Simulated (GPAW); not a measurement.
## AlP (F-43m): dielectric function

Aim: the dielectric function of AlP (F-43m), with and without local fields.

Method: PBE and many-body steps on it, plane waves, in GPAW 26.7.0.

**1. Starting point**

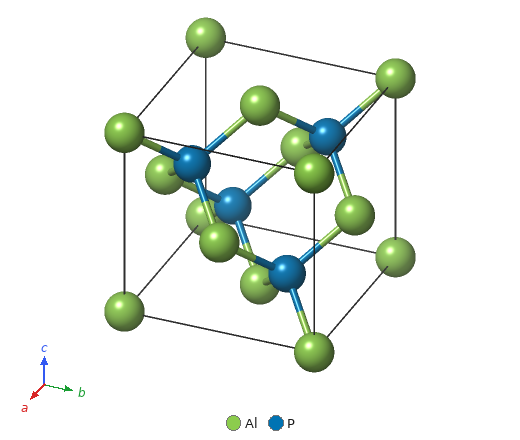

The starting structure, seen from a free direction (aluminium green, phosphorus blue). This picture shows the conventional cell, with its axes. Bonds to atoms that aren't drawn are left out. Some periodic images of atoms are drawn too.

Coordinates:

```xyz
2
Lattice="0.0000 2.7365 2.7365 2.7365 0.0000 2.7365 2.7365 2.7365 0.0000" Properties=species:S:1:pos:R:3 pbc="T T T"
Al    0.0000    0.0000    0.0000
P     4.1047    4.1047    4.1047
```

The cell and positions are those that the Materials Project relaxed with its own functionals (PBE, PBE+U or r2SCAN), kept fixed.

**2. Empty states on the mesh, 10×10×10 mesh, 54 bands**

This step: GPAW 26.7.0; DFT, PBE, plane waves, PAW.

The sums over transitions need many empty states on a uniform mesh; this step solves for them.

Contents of run.py:

```python
import json
import numpy as np
from gpaw.mpi import world
from gpaw import GPAW

calc = GPAW('gs.gpw').fixed_density(kpts={'size': (10, 10, 10), 'gamma': True},
    nbands=63,
    convergence={'bands': 54},
    txt='nscf.txt')
calc.write('full.gpw', mode='all')
res = {}
kpts = calc.get_ibz_k_points()
res['kpts'] = kpts
res['eigenvalues'] = [calc.get_eigenvalues(kpt=k) for k in range(len(kpts))]
res['n_electrons'] = calc.get_number_of_electrons()

if world.rank == 0:
    with open('result.json', 'w') as f:
        json.dump(res, f, default=lambda x: x.tolist())
```

The run is started by

```bash
mpirun -n 4 gpaw python run.py
```

Numbers of over 12 decimals in the logs are rounded to 6 here.

The program printed:

```text
Diagonalizing LCAO Hamiltonian
Converting LCAO to pw mode
convergence criteria:
- Maximum integral of absolute [eigenst]ate change: 4e-08 eV^2 / valence electron
maximum number of iterations: 100

SCF iterations
|iter     |     time |      energy | eigst |  dens |
|iter:   1|  |             | +4.26 |       |
|iter:   2|  |             | +3.05 |       |
|iter:   3|  |             | +1.76 |       |
[...]
|iter:  10|  |             | -6.61 |       |
|iter:  11|  |             | -7.15 |       |
|iter:  12|  |             | -7.57c|       |
SCF steps: 12
  __  _  _
 | _ |_)|_||  |
 |__||  | ||/\| - 26.7.0

Input parameters:
  mode=PW(ecut=450.000000),
  convergence={'bands': 54},
  gpts=array([20, 20, 20]),
  kpts=MonkhorstPack(size=(10, 10, 10), gamma=True),
  maxiter=100,
  nbands=63,
  occupations=Occupations(name='fermi-dirac', width=0.001, fixmagmom=False),
  parallel={},
  xc=XC(name='PBE')
# Writing to full.gpw (mode='all')
  [... matrices ...]

timing:  # [seconds]
  Total: 0.046  # ━━━━━━━━━━━━━━━━━━━━━━━━━━━━━━━━━━━━━━━━━━━━━━━━━━━━━━━━━━━
```

Wall time 15 s (4 MPI ranks of Arm Neoverse V1, shared host); peak memory 0.75 GiB; 58 s of CPU time.

This step gave:

| Item | Value |
| --- | --- |
| gap | 1.591 eV |
| k of the valence top | 0, 0, 0 |
| k of the conduction bottom | 0.5, 0.5, 0 |
| least direct gap | 3.240 eV |
| k points computed | 47 |
| lowest point of the top converged band, above the valence top | 51.4234 eV |

On this mesh the gap is 1.591 eV.

**3. RPA response**

The response function is computed on a frequency grid, with local fields up to the given cutoff.

This step: linear response, RPA, on PBE, plane waves, PAW.

Contents of run.py:

```python
import json
import numpy as np
from gpaw.mpi import world
from gpaw.response.df import DielectricFunction

df = DielectricFunction('full.gpw',
    ecut=50,
    nbands=54,
    eta=0.2,
    frequencies={'type': 'nonlinear', 'domega0': 0.05, 'omega2': 10.0},
    intraband=False,
    txt='df.txt')
res = {'optical': {}, 'eels': []}
for d in 'x':
    y0, y = df.get_dielectric_function(direction=d, xc='RPA', filename=None)
    res['optical'][d] = [y0.real, y0.imag, y.real, y.imag]
res['w'] = df.get_frequencies()
for q_c in [[0.1, 0, 0], [0.2, 0, 0], [0.5, 0, 0], [0.8, 0, 0], [1.2, 0, 0]]:
    res['eels'].append(df.get_eels_spectrum(q_c=q_c, xc='RPA', filename=None))

if world.rank == 0:
    with open('result.json', 'w') as f:
        json.dump(res, f, default=lambda x: x.tolist())
```

The run is started by

```bash
mpirun -n 4 gpaw python run.py
```

The program printed:

```text
Using integrator: PointIntegrator
NonLinearFrequencyDescriptor(from 0.000 to 71.529 eV, 362 points)
Nonperiodic BCs:  [False False False]
Using integrator: PointIntegrator
NonLinearFrequencyDescriptor(from 0.000 to 71.529 eV, 362 points)
Nonperiodic BCs:  [False False False]

Calculating chi0 body with:
    Ground state adapter containing:
    Number of spins: 1
    Number of kpoints: 1000
    Number of irreducible kpoints: 47
    Number of completely occupied states: 4
    Number of partially occupied states: 4
    Occupied states memory: 0.48828125 M / cpu

    Linear response parametrization:
    q_c: [0.0, 0.0, 0.0]
    Number of frequency points: 362
    Planewave cutoff: 50.0
    Number of bands: 54
    Number of planewaves: 27
    Broadening (eta): 0.2
    comm.size: 4
    kncomm.size: 4
    blockcomm.size: 1

    Memory estimate of potentially large arrays:
        chi0_wGG: 4.026764 M / cpu
Integrating chi0 body.

Symmetries of q_c:
    Direct symmetries (Uq -> q): 24
    Indirect symmetries (TUq -> q): 24
In total 48 allowed symmetries.

  [... matrices ...]
47 groups of equivalent kpoints. 95.3% reduction.

Integral kind: spectral function

Calculating chi0 optical extensions with:
    Ground state adapter containing:
    Number of spins: 1
    Number of kpoints: 1000
    Number of irreducible kpoints: 47
    Number of completely occupied states: 4
    Number of partially occupied states: 4
    Occupied states memory: 0.48828125 M / cpu

    Linear response parametrization:
    Number of frequency points: 362
    Planewave cutoff: 50.0
    Number of bands: 54
    Number of planewaves: 27
    Broadening (eta): 0.2
Integrating chi0 head and wings.

Symmetries of q_c:
    Direct symmetries (Uq -> q): 24
    Indirect symmetries (TUq -> q): 24
In total 48 allowed symmetries.

  [... matrices ...]
47 groups of equivalent kpoints. 95.3% reduction.

Integral kind: spectral function wings

Calculating chi0 body with:
    Ground state adapter containing:
    Number of spins: 1
    Number of kpoints: 1000
    Number of irreducible kpoints: 47
    Number of completely occupied states: 4
    Number of partially occupied states: 4
    Occupied states memory: 0.48828125 M / cpu

    Linear response parametrization:
    q_c: [0.1, 0.0, 0.0]
    Number of frequency points: 362
    Planewave cutoff: 50.0
    Number of bands: 54
    Number of planewaves: 27
    Broadening (eta): 0.2
    comm.size: 4
    kncomm.size: 4
    blockcomm.size: 1

    Memory estimate of potentially large arrays:
        chi0_wGG: 4.026764 M / cpu
Integrating chi0 body.

Symmetries of q_c:
    Direct symmetries (Uq -> q): 6
    Indirect symmetries (TUq -> q): 0
In total 6 allowed symmetries.

  [... matrices ...]
220 groups of equivalent kpoints. 78.0% reduction.

Integral kind: spectral function

[... 4 further calls ...]
```

Run time: 13 s. Hardware: 4 MPI ranks; peak memory 1 GiB.

This step gave:

```
ε at zero frequency           : 7.665
the same without local fields : 8.697
```

The static value is 7.67.

The ε₂ has structure finer than the step of the table below, so its rows give means over 2 eV, whole bins alone (the curve runs from 0 to 39.8 eV). Peaks (eV: height): xx, no local fields 4.4: 23.8; xx, local fields 4.4: 19.2.

RPA, broadening 0.2 eV. The ε₂ by photon energy; means over each step:

| photon energy (eV) | xx, no local fields | xx, local fields |
| --- | --- | --- |
| 2 | 0.553 | 0.464 |
| 4 | 13.4 | 11.0 |
| 6 | 10.7 | 9.24 |
| 8 | 3.41 | 3.39 |
| 10 | 1.38 | 1.67 |
| 12 | 0.593 | 0.803 |
| 14 | 0.319 | 0.412 |
| 16 | 0.227 | 0.333 |
| 18 | 0.133 | 0.252 |
| 20 | 0.0761 | 0.144 |
| 22 | 0.0590 | 0.115 |
| 24 | 0.0415 | 0.0926 |
| 26 | 0.0266 | 0.0935 |
| 28 | 0.0246 | 0.0667 |
| 30 | 0.0194 | 0.0351 |
| 32 | 0.0165 | 0.0234 |
| 34 | 0.0140 | 0.0165 |
| 36 | 0.0131 | 0.0139 |
| 38 | 0.0151 | 0.0146 |

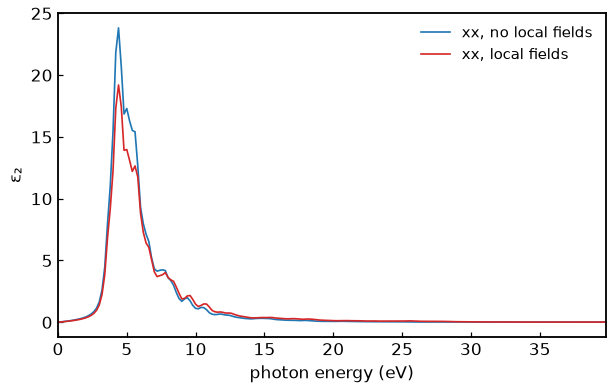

ε₂, plotted against photon energy.

Optical limit, local fields. Loss function, xx against energy loss; read off at these points:

| energy loss (eV) | loss function, xx |
| --- | --- |
| 0.0 | 0 |
| 2.0 | 0.00431 |
| 4.0 | 0.0301 |
| 6.0 | 0.0854 |
| 8.0 | 0.193 |
| 10.0 | 0.276 |
| 12.0 | 0.589 |
| 14.0 | 1.56 |
| 16.0 | 3.02 |
| 16.4 | 3.31 |
| 18.0 | 2.25 |
| 20.0 | 0.982 |
| 22.0 | 0.518 |
| 24.0 | 0.276 |
| 26.0 | 0.259 |
| 28.0 | 0.169 |
| 30.0 | 0.0743 |
| 32.0 | 0.0423 |
| 34.0 | 0.0274 |
| 36.0 | 0.0207 |
| 38.0 | 0.0208 |

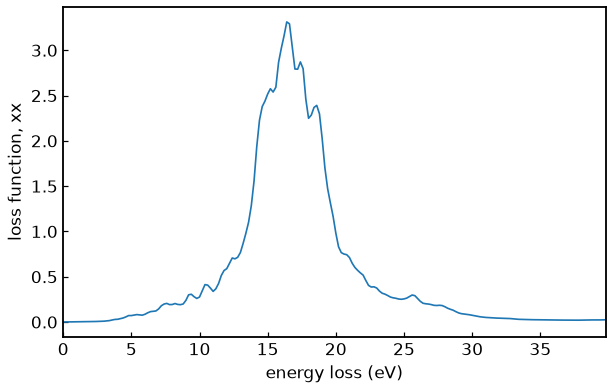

Loss function, xx against energy loss.

The -Im 1/eps(q) has structure finer than the step of the table below, so its rows give means over 5 eV, whole bins alone (the curve runs from 0 to 39.8 eV). Peaks (eV: height): q = 0.199 1/A 16.2: 3.07; q = 0.398 1/A 17.4: 2.92; q = 0.994 1/A 21.2: 2.10; q = 1.591 1/A 24.0: 1.05; q = 2.386 1/A 26.8: 0.376, 34.8: 0.436.

RPA, local fields; q along the first reciprocal vector. Table of -Im 1/eps(q) by energy loss; means over each step:

| energy loss (eV) | q = 0.199 1/A | q = 0.398 1/A | q = 0.994 1/A | q = 1.591 1/A | q = 2.386 1/A |
| --- | --- | --- | --- | --- | --- |
| 5 | 0.0660 | 0.0538 | 0.0341 | 0.0446 | 0.0431 |
| 10 | 0.334 | 0.316 | 0.219 | 0.157 | 0.111 |
| 15 | 2.06 | 1.77 | 0.721 | 0.303 | 0.134 |
| 20 | 1.42 | 1.60 | 1.75 | 0.697 | 0.253 |
| 25 | 0.278 | 0.308 | 0.671 | 0.959 | 0.328 |
| 30 | 0.0798 | 0.0779 | 0.140 | 0.492 | 0.326 |
| 35 | 0.0288 | 0.0337 | 0.0637 | 0.204 | 0.384 |

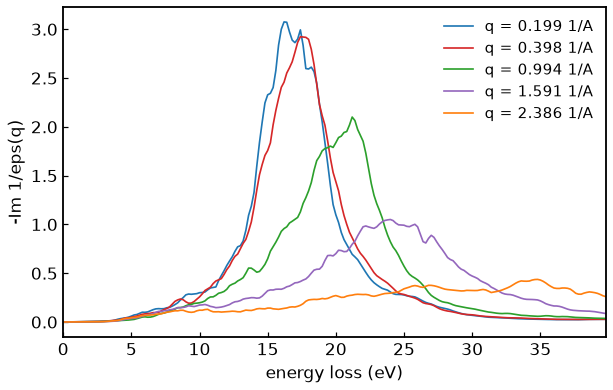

-Im 1/eps(q) against energy loss.

**4. ALDA response**

This step: linear response, ALDA, on PBE, plane waves, PAW.

run.py: that of step 3 with these lines changed.

```diff
@@ -14,7 +14,7 @@
 for d in 'x':
-    y0, y = df.get_dielectric_function(direction=d, xc='RPA', filename=None)
+    y0, y = df.get_dielectric_function(direction=d, xc='ALDA', filename=None)
     res['optical'][d] = [y0.real, y0.imag, y.real, y.imag]
 res['w'] = df.get_frequencies()
-for q_c in [[0.1, 0, 0], [0.2, 0, 0], [0.5, 0, 0], [0.8, 0, 0], [1.2, 0, 0]]:
-    res['eels'].append(df.get_eels_spectrum(q_c=q_c, xc='RPA', filename=None))
+for q_c in [[0.5, 0, 0]]:
+    res['eels'].append(df.get_eels_spectrum(q_c=q_c, xc='ALDA', filename=None))
```

The run is started by

```bash
mpirun -n 4 gpaw python run.py
```

The program printed:

```text
Using integrator: PointIntegrator
NonLinearFrequencyDescriptor(from 0.000 to 71.529 eV, 362 points)
Nonperiodic BCs:  [False False False]
Using integrator: PointIntegrator
NonLinearFrequencyDescriptor(from 0.000 to 71.529 eV, 362 points)
Nonperiodic BCs:  [False False False]

Calculating chi0 body with:
    Ground state adapter containing:
    Number of spins: 1
    Number of kpoints: 1000
    Number of irreducible kpoints: 47
    Number of completely occupied states: 4
    Number of partially occupied states: 4
    Occupied states memory: 0.48828125 M / cpu

    Linear response parametrization:
    q_c: [0.0, 0.0, 0.0]
    Number of frequency points: 362
    Planewave cutoff: 50.0
    Number of bands: 54
    Number of planewaves: 27
    Broadening (eta): 0.2
    comm.size: 4
    kncomm.size: 4
    blockcomm.size: 1

    Memory estimate of potentially large arrays:
        chi0_wGG: 4.026764 M / cpu
Integrating chi0 body.

Symmetries of q_c:
    Direct symmetries (Uq -> q): 24
    Indirect symmetries (TUq -> q): 24
In total 48 allowed symmetries.

  [... matrices ...]
47 groups of equivalent kpoints. 95.3% reduction.

Integral kind: spectral function

Calculating chi0 optical extensions with:
    Ground state adapter containing:
    Number of spins: 1
    Number of kpoints: 1000
    Number of irreducible kpoints: 47
    Number of completely occupied states: 4
    Number of partially occupied states: 4
    Occupied states memory: 0.48828125 M / cpu

    Linear response parametrization:
    Number of frequency points: 362
    Planewave cutoff: 50.0
    Number of bands: 54
    Number of planewaves: 27
    Broadening (eta): 0.2
Integrating chi0 head and wings.

Symmetries of q_c:
    Direct symmetries (Uq -> q): 24
    Indirect symmetries (TUq -> q): 24
[...]
(0,0)   1.00000000  0.99607604  yes
      (1,-1)  0.00000000  0.00000000  yes
      (1,0)   0.00000000  0.00000000  yes
[...]
In total: 0.999869 of the surface norm square is covered on average
      In total: 0.999869 of the surface norm square could be covered on average

    RSHE of atom 1
      (l,m)   max weight  avg weight  included
[...]
In total: 0.999998 of the surface norm square is covered on average
      In total: 0.999998 of the surface norm square could be covered on average

  [... matrices ...]

Calculating chi0 body with:
    Ground state adapter containing:
    Number of spins: 1
    Number of kpoints: 1000
    Number of irreducible kpoints: 47
    Number of completely occupied states: 4
    Number of partially occupied states: 4
    Occupied states memory: 0.48828125 M / cpu

    Linear response parametrization:
    q_c: [0.5, 0.0, 0.0]
    Number of frequency points: 362
    Planewave cutoff: 50.0
    Number of bands: 54
    Number of planewaves: 34
    Broadening (eta): 0.2
    comm.size: 4
    kncomm.size: 4
    blockcomm.size: 1

    Memory estimate of potentially large arrays:
        chi0_wGG: 6.385376 M / cpu
Integrating chi0 body.

Symmetries of q_c:
    Direct symmetries (Uq -> q): 6
    Indirect symmetries (TUq -> q): 6
In total 12 allowed symmetries.

  [... matrices ...]
116 groups of equivalent kpoints. 88.4% reduction.

Integral kind: spectral function

Calculating ALDA kernel
Calculating f(G)
    Calculating PAW corrections

    RSHE of atom 0
      (l,m)   max weight  avg weight  included
[...]
[... further lines of this kind ...]
      In total: 0.999869 of the surface norm square is covered on average
      In total: 0.999869 of the surface norm square could be covered on average

    RSHE of atom 1
      (l,m)   max weight  avg weight  included
[...]
(4,-2)  0.00000000  0.00000000  yes
      (4,-1)  0.00000000  0.00000000  yes
      In total: 0.999998 of the surface norm square is covered on average
      In total: 0.999998 of the surface norm square could be covered on average
```

The job ended after 5.6 s (4 MPI ranks; peak memory 1.1 GiB).

Numbers from this step:

```
ε at zero frequency           : 8.137
the same without local fields : 8.697
```

The static value is 8.14.

**5. RPA response, local-field cutoff (10×10×10 mesh, 54 bands, screening to 100 eV, broadening 0.2 eV)**

This step: linear response, RPA, on PBE, plane waves, PAW.

run.py: that of step 4 with these lines changed.

```diff
@@ -6,3 +6,3 @@
 df = DielectricFunction('full.gpw',
-    ecut=50,
+    ecut=100,
     nbands=54,
@@ -14,3 +14,3 @@
 for d in 'x':
-    y0, y = df.get_dielectric_function(direction=d, xc='ALDA', filename=None)
+    y0, y = df.get_dielectric_function(direction=d, xc='RPA', filename=None)
     res['optical'][d] = [y0.real, y0.imag, y.real, y.imag]
@@ -18,3 +18,3 @@
 for q_c in [[0.5, 0, 0]]:
-    res['eels'].append(df.get_eels_spectrum(q_c=q_c, xc='ALDA', filename=None))
+    res['eels'].append(df.get_eels_spectrum(q_c=q_c, xc='RPA', filename=None))
```

The run is started by

```bash
mpirun -n 4 gpaw python run.py
```

The program printed:

```text
Using integrator: PointIntegrator
NonLinearFrequencyDescriptor(from 0.000 to 71.529 eV, 362 points)
Nonperiodic BCs:  [False False False]
Using integrator: PointIntegrator
NonLinearFrequencyDescriptor(from 0.000 to 71.529 eV, 362 points)
Nonperiodic BCs:  [False False False]

Calculating chi0 body with:
    Ground state adapter containing:
    Number of spins: 1
    Number of kpoints: 1000
    Number of irreducible kpoints: 47
    Number of completely occupied states: 4
    Number of partially occupied states: 4
    Occupied states memory: 0.48828125 M / cpu

    Linear response parametrization:
    q_c: [0.0, 0.0, 0.0]
    Number of frequency points: 362
    Planewave cutoff: 100.0
    Number of bands: 54
    Number of planewaves: 89
    Broadening (eta): 0.2
    comm.size: 4
    kncomm.size: 4
    blockcomm.size: 1

    Memory estimate of potentially large arrays:
        chi0_wGG: 43.753082 M / cpu
Integrating chi0 body.

Symmetries of q_c:
    Direct symmetries (Uq -> q): 24
    Indirect symmetries (TUq -> q): 24
In total 48 allowed symmetries.

  [... matrices ...]
47 groups of equivalent kpoints. 95.3% reduction.

Integral kind: spectral function

Calculating chi0 optical extensions with:
    Ground state adapter containing:
    Number of spins: 1
    Number of kpoints: 1000
    Number of irreducible kpoints: 47
    Number of completely occupied states: 4
    Number of partially occupied states: 4
    Occupied states memory: 0.48828125 M / cpu

    Linear response parametrization:
    Number of frequency points: 362
    Planewave cutoff: 100.0
    Number of bands: 54
    Number of planewaves: 89
    Broadening (eta): 0.2
Integrating chi0 head and wings.

Symmetries of q_c:
    Direct symmetries (Uq -> q): 24
    Indirect symmetries (TUq -> q): 24
In total 48 allowed symmetries.

  [... matrices ...]
47 groups of equivalent kpoints. 95.3% reduction.

Integral kind: spectral function wings

Calculating chi0 body with:
    Ground state adapter containing:
    Number of spins: 1
    Number of kpoints: 1000
    Number of irreducible kpoints: 47
    Number of completely occupied states: 4
    Number of partially occupied states: 4
    Occupied states memory: 0.48828125 M / cpu

    Linear response parametrization:
    q_c: [0.5, 0.0, 0.0]
    Number of frequency points: 362
    Planewave cutoff: 100.0
    Number of bands: 54
    Number of planewaves: 90
    Broadening (eta): 0.2
    comm.size: 4
    kncomm.size: 4
    blockcomm.size: 1

    Memory estimate of potentially large arrays:
        chi0_wGG: 44.741821 M / cpu
Integrating chi0 body.

Symmetries of q_c:
    Direct symmetries (Uq -> q): 6
    Indirect symmetries (TUq -> q): 6
In total 12 allowed symmetries.

  [... matrices ...]
116 groups of equivalent kpoints. 88.4% reduction.

Integral kind: spectral function
```

The job ended after 7.8 s (4 MPI ranks; peak memory 1.5 GiB; 31 s of CPU time).

Numbers from this step:

- ε at zero frequency: 7.513
- the same without local fields: 8.697

The static value is 7.51.

(Part 1 of 2 ends here.)

[Paths, hosts, dates, memory and timing lines, banners, echoed tables and standing remarks are left out of the program output.]

[Logs are printed without paths, hosts, clocks, repeated set-up lines and the standing remarks that a program may print on its own settings, such as how far it seeks lower states.]

[Runs of the session that timed out or met a known fault of the program may be left out.]

[Hosts, paths, dates, database ids (printed as entryN), source tags and the programs' standing remarks are cut or masked in the printed files.]
